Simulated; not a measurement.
## C$_{3}$H$_{11}$AlO: single-point calculation

The run: single-point calculation of C$_{3}$H$_{11}$AlO. Method and program: RKS PBE0-D4/def2-TZVPP.

The geometry is the reactant side of a reaction. The reaction was set up to form Al1–O6 and C2–H5 and to break Al1–C2 and H5–O6 (atoms counted from 1 in the order of the input); sticks are drawn by distance alone. The geometry comes from this level: PBE0-D4/def2-TZVP.

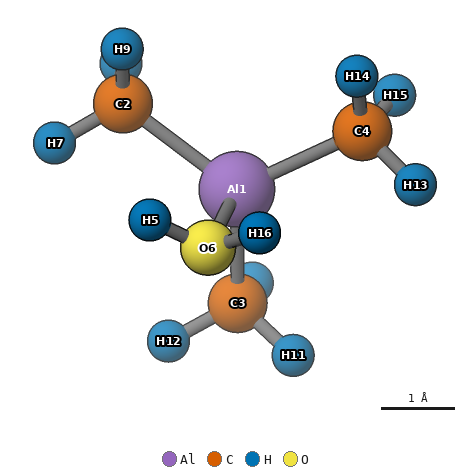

**Figure 1.** The structure as given in the input (ball-and-stick view, seen at a tilt; atoms are numbered from 1 in the order of the input). Sticks mark near contacts.

**Results in brief**

| quantity | value |
| --- | --- |
| outcome | converged |
| total energy | −11929.0337 eV |
| mean-field energy | −11928.7892 eV |
| dispersion energy | −0.2445 eV |
| SCF solution under orbital rotations | stable |
| HOMO | −6.89 eV |
| LUMO | −0.34 eV |
| hardware | 8 threads of Arm Neoverse V1, 23 GiB of memory available, shared host |
| wall time | 2.5 s (CPU time 17 s) |
| peak memory | 0.91 GiB |

**Input**
```yaml
crystal:
  periodic: [false, false, false]
  atoms:
    - {symbol: Al, position_ang: [-0.035380, -0.156712, -0.093092]}
    - {symbol: C, position_ang: [1.540127, -0.823385, 0.902250]}
    - {symbol: C, position_ang: [-0.081945, -0.434908, -2.039268]}
    - {symbol: C, position_ang: [-1.760900, -0.057446, 0.871127]}
    - {symbol: H, position_ang: [1.244323, 1.952104, 0.560417]}
    - {symbol: O, position_ang: [0.426541, 1.840891, 0.062832]}
    - {symbol: H, position_ang: [2.491629, -0.547789, 0.431063]}
    - {symbol: H, position_ang: [1.535247, -1.918699, 0.942520]}
    - {symbol: H, position_ang: [1.575295, -0.483028, 1.944090]}
    - {symbol: H, position_ang: [-0.319618, -1.476688, -2.283374]}
    - {symbol: H, position_ang: [-0.840712, 0.182571, -2.531506]}
    - {symbol: H, position_ang: [0.878987, -0.213478, -2.515604]}
    - {symbol: H, position_ang: [-2.485457, 0.606950, 0.384456]}
    - {symbol: H, position_ang: [-1.661194, 0.267718, 1.913579]}
    - {symbol: H, position_ang: [-2.239217, -1.042915, 0.906613]}
    - {symbol: H, position_ang: [-0.267724, 2.304914, 0.543897]}
basis:
  gaussian: {orbitals: def2-TZVPP}
hamiltonian: {xc: pbe0, dispersion: d4}
output: {orbitals: {seedname: orbitals}}
```

Launch command:
```bash
dft run in.yaml --threads 8 --pin off --events-out ev --progress --plain --max-ram 19148MiB
```

**What the program printed**
```
Functional definition: PBE0
  name "PBE0"
  cite "Adamo & Barone, J. Chem. Phys. 110, 6158 (1999) doi:10.1063/1.478522"
  cite "Perdew, Burke & Ernzerhof, Phys. Rev. Lett. 77, 3865 (1996) doi:10.1103/PhysRevLett.77.3865"
  parent pbe
  parameter a = 0.25
  parameter kappa = 0.804
  parameter beta = 0.06672455060314922
  exchange = (1 - a)*pbe_x(kappa = kappa, mu = beta*pi^2/3) + a*exact_x
  correlation = pbe_c(beta = beta)
1640 factors; their error is unknown
mean field evaluation 1: about -11910.1134 eV, gradient 9.4e1 eV
mean field evaluation 2: about -11902.7912 eV, gradient 1.0e2 eV
mean field evaluation 4: about -11928.7286 eV, gradient 5.3e0 eV
mean field evaluation 8: about -11928.7850 eV, gradient 2.2e-2 eV
mean field evaluation 16: about -11928.7892 eV, gradient 1.5e-5 eV
mean field -11928.78918510 eV, -438.3749169287 hartree, gradient 1.5e-5 eV, S^2 0.000000; 0 other end points of the search recorded, 0 dependent functions left out
reference -11928.78922378 eV, -438.3749183502 hartree; 25, 25 occupied and 295, 295 virtual orbitals, 1640 factors
Total energy: -11929.03373726 eV, -438.3839040548 hartree
```

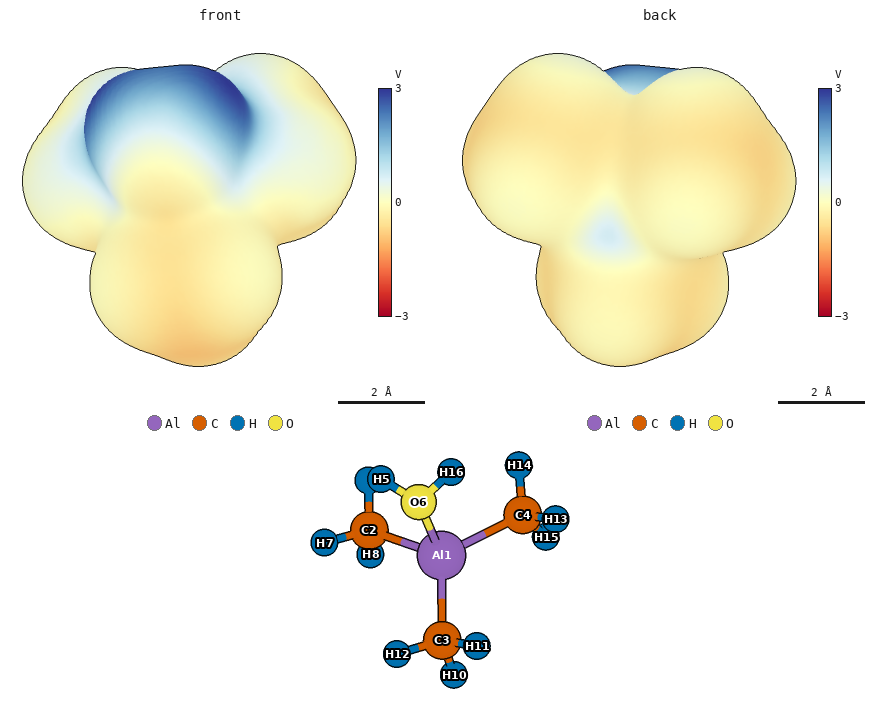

**Figure 2.** The electrostatic potential painted on the density surface at 0.001 e/bohr³, seen at a tilt and from behind; red is negative and blue positive. The bare structure is drawn below in the same view.

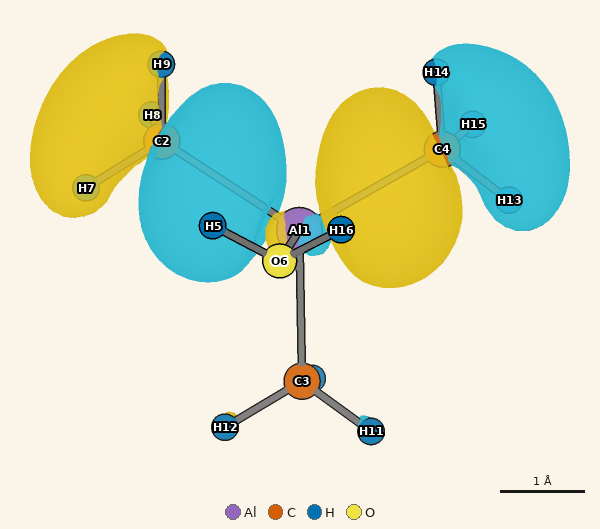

**Figure 3.** The HOMO−1 at ±0.1 Å⁻³ᐟ² (yellow and cyan are the two phases), seen at a tilt. Its weight (Hirshfeld) is mainly on C2 (30 %), C4 (30 %) and Al1 (20 %). Its energy is −7.04 eV.

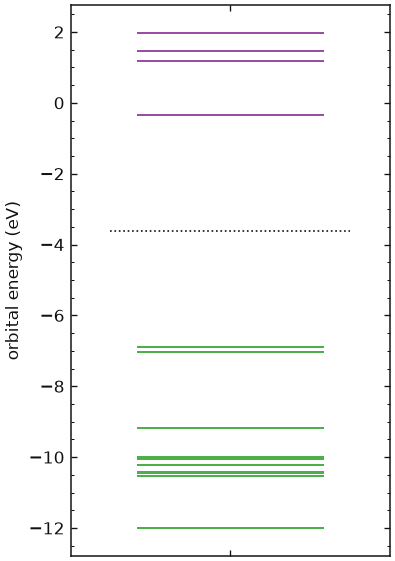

**Figure 4.** Orbital energies near the frontier; the dotted line parts filled from empty levels, and levels within 0.02 eV of each other stand side by side. Highest filled −6.89 eV, lowest empty −0.34 eV, 6.55 eV apart.
